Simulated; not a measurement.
# Charge state +1 of S_N in BN (P6_3mc)

Wanted: the geometry of S_N at charge +1 in BN (P6_3mc), and the states that it brings. We take a cell of 128 host atoms with 1 N taken out and 1 S put in.

Program: an electronic-structure code. Level of theory: plane-wave PAW DFT, r2SCAN and PBEsol; relaxation and single points of a defect supercell at fixed charge in a uniform background. Results are calculated unless marked as measured.

### Step 1. Set-up

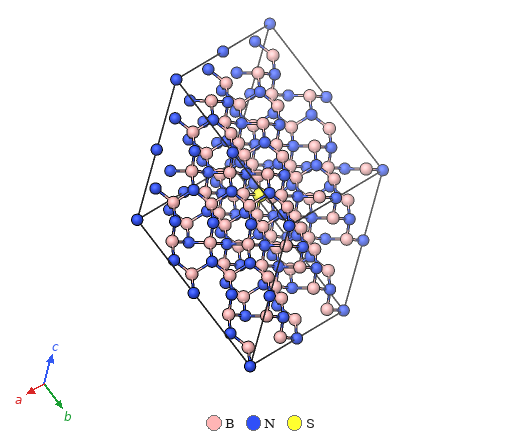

The cell as given, slightly off an axis (boron pink, nitrogen blue, sulfur yellow). Bonds to atoms that aren't drawn are left out. Some periodic images of atoms are drawn too.

The cell holds 128 atoms: 64 B, 63 N and 1 S. Its edges and angles: a = 12.182 Å, b = 12.182 Å, c = 9.832 Å, α = 126.2°, β = 126.2°, γ = 92.6°. It derives from BN (space group P6_3mc). Nearest the centre at fractional (0.552, 0.385, 0.500): S94 at 0.00 Å, B82 at 1.56 Å, B4 at 1.56 Å, B113 at 1.56 Å, B24 at 1.58 Å, N96 at 2.54 Å, N111 at 2.54 Å, N15 at 2.54 Å. The cell carries charge +1.

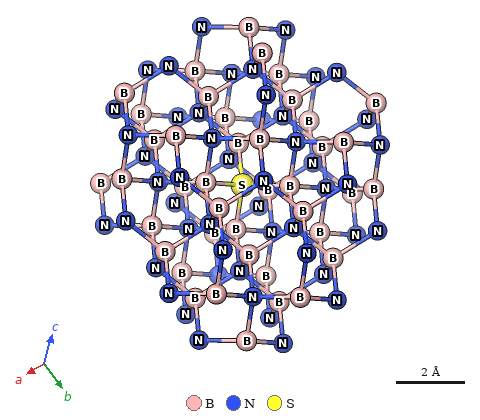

The atoms within 5 Å of the centre.

Known beforehand: the electronic dielectric constant, (4.59, 4.59, 4.76), and the static one, (6.67, 6.67, 7.23), computed on the host (DFPT, PBEsol, on the r2SCAN cell), and a cell off the functional's own equilibrium shifts the ionic part.

The cell's shortest repeat is 9.8 Å.

### Step 2. Relaxing the atoms, r2SCAN

Random displacements of about 0.05 Å break the site symmetry at the start, so that the relaxation can reach a distorted minimum if there is one. Forces are taken at one point at (¼, ¼, ¼). The cell holds 1 electron fewer than the neutral one, with a uniform background that keeps it neutral on the whole.

qp1.relax/input.yaml

```yaml
crystal:
  lattice:
    - [-3.81497882, 2.20257905, 4.20687859]
    - [3.81497882, -2.20257905, 4.20687859]
    - [1.27165961, 2.20257905, -4.20687859]
  atoms:
    - { symbol: B, position: [0.33368227, 0.16701561, 0.5] }
    - { symbol: B, position: [0.33368227, 0.66701561, 0.0] }
    - { symbol: B, position: [0.83368227, 0.16701561, 0.0] }
    - { symbol: B, position: [0.83368227, 0.66701561, 0.5] }
    - { symbol: B, position: [0.41701561, 0.08368227, 0.0] }
    - { symbol: B, position: [0.41701561, 0.58368227, 0.5] }
    - { symbol: B, position: [0.91701561, 0.08368227, 0.5] }
    - { symbol: B, position: [0.91701561, 0.58368227, 0.0] }
    - { symbol: "N", position: [0.02098439, 0.35431773, 0.0] }
    - { symbol: "N", position: [0.02098439, 0.85431773, 0.5] }
    - { symbol: "N", position: [0.52098439, 0.35431773, 0.5] }
    - { symbol: "N", position: [0.52098439, 0.85431773, 0.0] }
    - { symbol: "N", position: [0.10431773, 0.27098439, 0.5] }
    - { symbol: "N", position: [0.10431773, 0.77098439, 0.0] }
    - { symbol: "N", position: [0.60431773, 0.27098439, 0.0] }
    - { symbol: "N", position: [0.60431773, 0.77098439, 0.5] }
  supercell: [2, 2, 2]
  defects: [{ substitution: { at: 93, symbol: S } }]
total_charge: 1
basis:
  ecutwfc: 500
  xc_grid: 2
hamiltonian:
  xc: r2scan
  pseudopotentials: { kind: paw, paw: { folder: soft_1 } }
kpoints:
  mp_grid: { grid: [1, 1, 1], shift: [0.25, 0.25, 0.25] }
scf:
  occupations: { method: fixed }
  max_iter: 100
output:
  forces: true
  charged_corrections: { epsilon: [4.59, 4.59, 4.76], static_epsilon: [6.67, 6.67, 7.23] }
relax:
  f_tol: 0.02
  max_steps: 80
  random_displacement: { amplitude: 0.05, seed: 5812 }
checkpoint:
  write: "../qp1.relax.run"
  compress: false
  write_wavefunctions: true
  write_every: 100000
```

The run is started by

```sh
$ dft run input.yaml --threads 8 --pin off --max-ram 22609MiB --backend cpu --events-out ev --progress --plain --runs-dir out
```

Numbers of over 12 decimals in the logs are rounded to 6 here.

Output:

```text
[... repeated set-up lines and file paths are left out, and long positions are rounded to six places ...]
Engine: dft, aarch64-unknown-linux-gnu
Pseudopotentials: kind: paw
Pseudopotential: B, paw, valence charge 3, recommended cutoff 500 eV (meta_gga), soft_1/B.paw
Pseudopotential: N, paw, valence charge 5, recommended cutoff 500 eV (meta_gga), soft_1/N.paw
Pseudopotential: S, paw, valence charge 6, recommended cutoff 500 eV (meta_gga), soft_1/S.paw
Functional definition: r2SCAN
  parameter k0 = 0.174
  parameter k1 = 0.065
  parameter a1 = 4.9479
  exchange = r2scan_x(k0 = k0, k1 = k1, a1 = a1)
  correlation = r2scan_c
Crystal: 128 atoms, lattice volume = 754.123 Å³
Basis set: ecut = 500 eV, 19137 PW (Γ), exchange–correlation on 180×180×144 points (8 copies of the dense FFT grid, shifted against one another)
Bands: 384, of which v1, the nominal top of the filled ones, is band 256 counted from 1 (255 counted from 0)
Symmetry: 1 space group operations
k-points: 1
Non-local potential: B, projectors of the file, l = 0: 2, l = 1: 2, l = 2: 1
Non-local potential: N, projectors of the file, l = 0: 2, l = 1: 2, l = 2: 1
Non-local potential: S, projectors of the file, l = 0: 2, l = 1: 2, l = 2: 1
PAW form: soft (Blöchl's): semilocal exchange-correlation on the pseudo side does not see the compensation charge
PAW frozen core: B, regenerated for the run's functional (the file was generated under x = pbe(κ = 0.804, μ = 0.219515), c = pbe(β = 0.066725))
PAW frozen core: N, regenerated for the run's functional (the file was generated under x = pbe(κ = 0.804, μ = 0.219515), c = pbe(β = 0.066725))
PAW frozen core: S, regenerated for the run's functional (the file was generated under x = pbe(κ = 0.804, μ = 0.219515), c = pbe(β = 0.066725))
PAW one-centre angular grid: B, 302 points (default); XC on 223 of its mesh's 2233 points in the sphere
PAW one-centre angular grid: N, 302 points (default); XC on 160 Gauss nodes
PAW one-centre angular grid: S, 302 points (default); XC on 160 Gauss nodes
Initial density: superposition of atomic densities (chi_scale 0.1, normalization cell, long waves kept (reshape's long-wave potential 0.17 eV rms))
Initial wavefunctions: pseudopotential atomic-orbital guess
Functional: x = r2scan, c = r2scan; τ floored in thin density (d = 2e-4 eV/Å³)
SCF iter   1: F=—  HF=-35349.341726 eV  |F-HF|=—  |Δ(HF+E_count)|=         —  Δρ=1.48e-1  dr2=1.33e2  dr2_τ=3.18e1  ethr=3.10e-3  ⟨swp⟩=5.0  Hψ=1306  notcnv=0  defer=124
preconditioner: auto → Resta (q_TF=auto, 2.558 Å⁻¹)  ε∞=3.6  [insulator: Δε(μ)=5.707 eV  Ē_g=19.127 eV  n_scr=188 (ndim 8)  ℏωp=30.6 eV  f_vac=0.000  ε∞_Penn≈3.6]
SCF iter   2: F=—  HF=-35328.118295 eV  |F-HF|=—  |Δ(HF+E_count)|=    2.12e1  Δρ=6.74e-2  dr2=2.25e1  dr2_τ=2.49e0  ethr=3.10e-3  ⟨swp⟩=3.0  Hψ=655  notcnv=0  defer=125
SCF iter   3: F=—  HF=-35331.432330 eV  |F-HF|=—  |Δ(HF+E_count)|=    3.31e0  Δρ=2.45e-2  dr2=3.26e0  dr2_τ=2.42e-1  ethr=3.10e-3  ⟨swp⟩=3.0  Hψ=521  notcnv=0  defer=124
SCF iter   4: F=—  HF=-35331.451266 eV  |F-HF|=—  |Δ(HF+E_count)|=   1.89e-2  Δρ=2.71e-3  dr2=2.26e-2  dr2_τ=6.51e-3  ethr=6.37e-4  ⟨swp⟩=3.0  Hψ=520  notcnv=0  defer=125
SCF iter   5: F=—  HF=-35331.463382 eV  |F-HF|=—  |Δ(HF+E_count)|=   1.21e-2  Δρ=9.29e-4  dr2=4.55e-3  dr2_τ=9.91e-4  ethr=4.41e-6  ⟨swp⟩=4.0  Hψ=701  notcnv=0  defer=126
SCF iter   6: F=—  HF=-35331.463219 eV  |F-HF|=—  |Δ(HF+E_count)|=   1.64e-4  Δρ=1.77e-4  dr2=1.56e-4  dr2_τ=2.78e-5  ethr=8.88e-7  ⟨swp⟩=2.0  Hψ=617  notcnv=0  defer=126
SCF iter   7: F=-35331.463279 eV  HF=-35331.463277 eV  |F-HF|=2.38e-6  |Δ(HF+E_count)|=   5.80e-5  Δρ=3.27e-5  dr2=4.34e-6  dr2_τ=5.56e-7  ethr=1.95e-9  ⟨swp⟩=3.0  Hψ=1345  notcnv=0
SCF 1 converged in 7 iterations: F = -35331.463279 eV  dr2 = 4.34e-6
  greatest PAW one-centre occupation: 0.914 electrons in one spin orbital (limit 2), on the S atom at site 93 (counted from 0), in its partial waves of l = 0
relax step   1: F+E_penalty+E_count = -35331.46327901 eV  Δ(F+E_penalty+E_count) = +0.000e0 eV  max|allowed force component| = 1.710e1 eV/Å  Δτ_max = 0.0000 Å  (7 SCF iters, dr2 threshold 1.00e-5 eV, accepted)
[... the SCF cycles and remarks between the steps are left out from here to the last step ...]
relax step   2: F+E_penalty+E_count = -35340.45566188 eV  Δ(F+E_penalty+E_count) = -8.992e0 eV  max|allowed force component| = 7.746e0 eV/Å  Δτ_max = 0.1223 Å  (6 SCF iters, dr2 threshold 1.00e-4 eV, accepted)
relax step   3: F+E_penalty+E_count = -35343.60476124 eV  Δ(F+E_penalty+E_count) = -3.149e0 eV  max|allowed force component| = 3.125e-1 eV/Å  Δτ_max = 0.1515 Å  (5 SCF iters, dr2 threshold 1.00e-4 eV, accepted)
relax step   4: F+E_penalty+E_count = -35343.63646803 eV  Δ(F+E_penalty+E_count) = -3.171e-2 eV  max|allowed force component| = 9.435e-2 eV/Å  Δτ_max = 0.0145 Å  (4 SCF iters, dr2 threshold 6.11e-6 eV, accepted)
relax step   5: F+E_penalty+E_count = -35343.63851720 eV  Δ(F+E_penalty+E_count) = -2.049e-3 eV  max|allowed force component| = 8.737e-3 eV/Å  Δτ_max = 0.0027 Å  (4 SCF iters, dr2 threshold 5.56e-7 eV, accepted)
iter 1 solved again at ethr=5.18e-11 eV; its pass at ethr=3.10e-3 eV (dr2=2.65e-7 eV) is discarded
SCF iter   1: F=—  HF=-35343.638517 eV  |F-HF|=—  |Δ(HF+E_count)|=         —  Δρ=7.39e-6  dr2=2.65e-7  dr2_τ=6.33e-8  ethr=5.18e-11  ⟨swp⟩=1.0  Hψ=862  notcnv=0  defer=123
SCF iter   2: F=-35343.638517 eV  HF=-35343.638517 eV  |F-HF|=1.80e-8  |Δ(HF+E_count)|=   1.02e-9  Δρ=3.60e-6  dr2=4.93e-8  dr2_τ=5.65e-9  ethr=1.95e-11  ⟨swp⟩=2.0  Hψ=1128  notcnv=0
SCF 6 converged in 2 iterations: F = -35343.638517 eV  dr2 = 4.93e-8
relax step   6: F+E_penalty+E_count = -35343.63851729 eV  Δ(F+E_penalty+E_count) = -8.475e-8 eV  max|allowed force component| = 8.747e-3 eV/Å  Δτ_max = 0.0000 Å  (2 SCF iters, accepted)
NSCF: frozen V_eff on 1 k-points
the band table was solved once a step of the walk had ended and its energy, with any forces and stress, was formed, with the checks that follow a solve (1991 applications of the Hamiltonian). They found nothing against the state; [...]
iter 1 solved again at ethr=9.62e-12 eV; its pass at ethr=3.10e-3 eV (dr2=4.92e-8 eV) is discarded
SCF iter   1: F=—  HF=-35343.638517 eV  |F-HF|=—  |Δ(HF+E_count)|=         —  Δρ=3.60e-6  dr2=4.92e-8  dr2_τ=5.67e-9  ethr=9.62e-12  ⟨swp⟩=1.0  Hψ=1067  notcnv=0
SCF iter   2: F=-35343.638517 eV  HF=-35343.638517 eV  |F-HF|=8.05e-9  |Δ(HF+E_count)|=   1.43e-8  Δρ=2.17e-6  dr2=1.79e-8  dr2_τ=9.43e-10  ethr=9.61e-12  ⟨swp⟩=3.0  Hψ=750  notcnv=0
SCF 7 converged in 2 iterations: F = -35343.638517 eV  dr2 = 1.79e-8
NSCF: frozen V_eff on 1 k-points
the band table was solved once a step of the walk had ended and its energy, with any forces and stress, was formed, with the checks that follow a solve (1179 applications of the Hamiltonian). They found nothing against the state; [...]
SCF converged after 2 iterations
Free energy (F): -35343.638517 eV
Harris-Foulkes:  -35343.638517 eV  (|F-HF|=8.05e-9)
Internal energy: -35343.638517 eV  (E = F + TS)
E sigma→0 (E₀):  -35343.638517 eV
Fermi energy:    10.912377 eV
--- Per-component energies (eV) ---
  E_band       = 1473.871047
  E_kinetic    = 11769.559939
  E_local      = -10093.796657  (includes V_loc(G=0)·N_el)
  E_nonlocal   = 2667.709557
  E_hartree    = 3170.150503
  E_xc         = -5911.662461
  E_vxc        = -8109.841657  (∫ρ·V_xc dr)
  E_paw        = -13917.496139  (= ΣΔE_a)
  E_vpaw       = -1541.230021  (= ΣTr[D̂ρ^β])
  E_aug_tail   = 0.001382  (compensation charges beyond the density's cutoff)
  E_vtau       = 441.167414  (kinetic-family band-sum trace: ∫τ·v_τ [+ j·A + Jᵃ·Aᵃ] dr)
  E_ewald      = -23024.951989
  E_core_change = -3.152652  (= ΣΔE_core)
  E_smearing   = -0.000000  (= −TS)
  E_closure    = -0.000000  (closes the sum)
  E_deformation_potential = 20.993417  (in the stress; not in F)
  Σ components = -35343.638517   (vs F -35343.638517, Δ=0.00e0)
--- Forces (eV/Å), atoms counted from 1 ---
  atom   1  B      0.00051008     0.00183894     0.00180616
  atom   2  B     -0.00339631    -0.00002254     0.00112180
  [... 1 atom left out ...]
  atom   4  B      0.00360802    -0.00435474     0.00094055
  [... 10 atoms left out ...]
  atom  15  N      0.00082012     0.00005650     0.00133239
  atom  16  N     -0.00265589    -0.00157280     0.00215708
  [... 7 atoms left out ...]
  atom  24  B      0.00034564     0.00337712     0.00871775
  [... 52 atoms left out ...]
  atom  77  N     -0.00193203     0.00268178     0.00229851
  [... 4 atoms left out ...]
  atom  82  B     -0.00146972     0.00070045     0.00196929
  [... 11 atoms left out ...]
  atom  94  S     -0.00103911     0.00218076    -0.00462863
  [... 1 atom left out ...]
  atom  96  N     -0.00055141    -0.00112186     0.00345744
  [... 14 atoms left out ...]
  atom 111  N      0.00340771    -0.00031167     0.00222992
  [... 1 atom left out ...]
  atom 113  B     -0.00050904     0.00192003    -0.00500156
  [... 15 atoms left out ...]
  max |Σ_I F_I| component: 4.07e-3 eV/Å
--- Charged-cell corrections in eV (Makov–Payne, q = +1.000 e, ε = [6.670, 6.670, 7.230]) ---
  F (periodic)     = -35343.638517  (uncorrected; the corrections below are reported, never added to it)
  E_corr1          = +0.332782  (monopole, q²α_M/2ε̄L, of the cell on which ε is isotropic)
  F Makov-Payne    = -35343.305735  (F + E_corr1; no measured alignment; for a localised charge, not one spread in a band: unchecked)
  no potential alignment in this run, which stands beside a crystal: run the host's input off dft write-host-input, and read the two finished runs by dft place-levels (neither reads a slab, a wire or a sheet, whose cell leaves a vacuum)
--- Band table (eV) ---
  k-point 0: bands = ["-9.8051", "-9.7160", "-9.0961", "-9.0811", [... 376 left out ...] "24.0222", "24.0530", "24.0910", "24.1111"]
--- Relaxed structure (6 steps of the walk, 6 accepted, 0 SCFs on fresh bases) ---
  F+E_penalty+E_count = -35343.63851729 eV   max|allowed force component| = 8.747e-3 eV/Å
  atoms:
    - { symbol: B, position: [0.162756, 0.080646, 0.247255] }
    - { symbol: B, position: [0.163705, 0.333209, -0.003554] }
    [... 1 atom left out ...]
    - { symbol: B, position: [0.397834, 0.326329, 0.215279] }
    [... 10 atoms left out ...]
    - { symbol: N, position: [0.297405, 0.131958, -0.008345] }
    - { symbol: N, position: [0.297566, 0.385049, 0.244810] }
    [... 7 atoms left out ...]
    - { symbol: B, position: [0.444768, 0.278222, 0.499740] }
    [... 52 atoms left out ...]
    - { symbol: N, position: [0.552868, 0.131857, 0.246883] }
    [... 4 atoms left out ...]
    - { symbol: B, position: [0.682846, 0.326060, 0.499766] }
    [... 11 atoms left out ...]
    - { symbol: S, position: [0.551506, 0.384764, 0.499762] }
    [... 1 atom left out ...]
    - { symbol: N, position: [0.805749, 0.384724, 0.752637] }
    [... 14 atoms left out ...]
    - { symbol: N, position: [0.805497, 0.640046, 0.007838] }
    [... 1 atom left out ...]
    - { symbol: B, position: [0.682312, 0.610833, 0.784237] }
    [... 15 atoms left out ...]
```

Wall time 1.7 min (8 threads of Arm Neoverse V2, shared host); peak memory 2.8 GiB; 13 min of CPU time.

The steps of the relaxation:

| step | energy less that of the first step (eV) | largest force component (eV/Å) |
| --- | --- | --- |
| 1 | 0.0000 | 17.0952 |
| 2 | -8.9924 | 7.7461 |
| 3 | -12.1415 | 0.3125 |
| 4 | -12.1732 | 0.0943 |
| 5 | -12.1752 | 0.0087 |
| 6 | -12.1752 | 0.0087 |

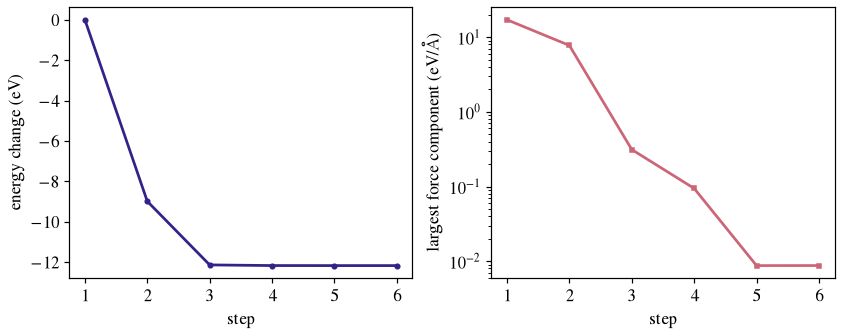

Energy and largest force along the relaxation.

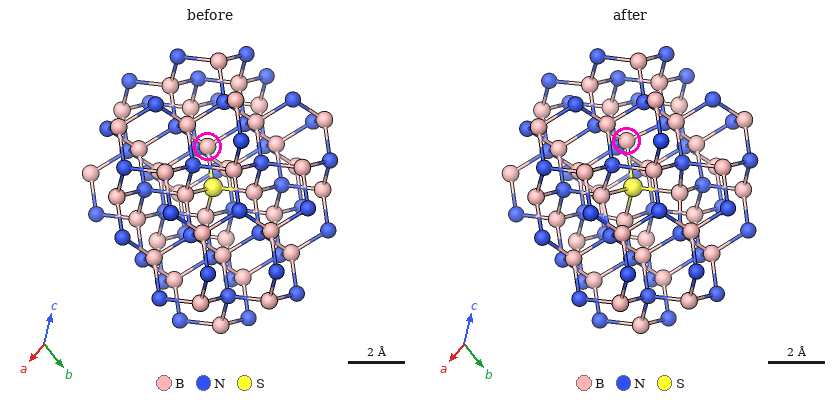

Before and after: the atoms that start within 5 Å of the centre. B24, which moves most, is ringed if it is among them.

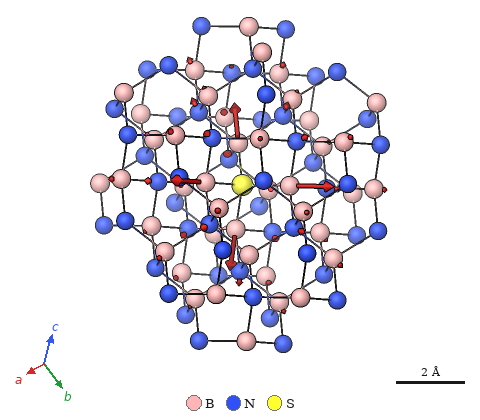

Displacements in the relaxation from the typed sites near the centre, exaggerated, the mean shift taken out; the longest in the cell stands for 0.23 Å.

The atoms that moved most (Å, from the sites as typed, ahead of the random displacement, the mean shift of all atoms taken out):

| atom | dx | dy | dz | length |
| --- | --- | --- | --- | --- |
| B24 | 0.000 | 0.000 | -0.226 | 0.226 |
| B82 | -0.180 | 0.104 | 0.076 | 0.222 |
| B113 | 0.177 | 0.100 | 0.074 | 0.217 |
| B4 | 0.001 | -0.203 | 0.074 | 0.216 |
| N89 | -0.020 | 0.012 | -0.046 | 0.052 |
| N90 | 0.017 | 0.010 | -0.045 | 0.049 |
| N11 | 0.000 | -0.020 | -0.045 | 0.049 |
| N92 | -0.030 | 0.018 | 0.033 | 0.048 |

The largest force component ends at 0.0087 eV/Å, within the tolerance of 0.02 eV/Å. The energy fell by 12.18 eV, counted from the randomly displaced start.

Neighbours of S94 at the end:

| atom | distance (Å) |
| --- | --- |
| B4 | 1.780 |
| B113 | 1.780 |
| B82 | 1.782 |
| B24 | 1.794 |
| N77 | 2.583 |
| N96 | 2.583 |
| N111 | 2.584 |
| N15 | 2.585 |
| N16 | 2.588 |
| N125 | 2.588 |
| N11 | 2.608 |
| N90 | 2.608 |
| N89 | 2.609 |
| N123 | 2.614 |
| N74 | 2.614 |
| N92 | 2.617 |

(Continued in part 2 of 2.)

[Logs are printed without paths, hosts, clocks, repeated set-up lines and the standing remarks that a program may print on its own settings, such as how far it seeks lower states.]

[Hosts, paths, dates, database ids (printed as entryN), source tags and the programs' standing remarks are cut or masked in the printed files.]

[A defect's name tells the site on which it was built; relaxed atoms can leave that site.]

[For some hosts the program warned that the k-mesh of the response run may be too coarse for force constants and the static dielectric constant; such warnings are not shown here.]
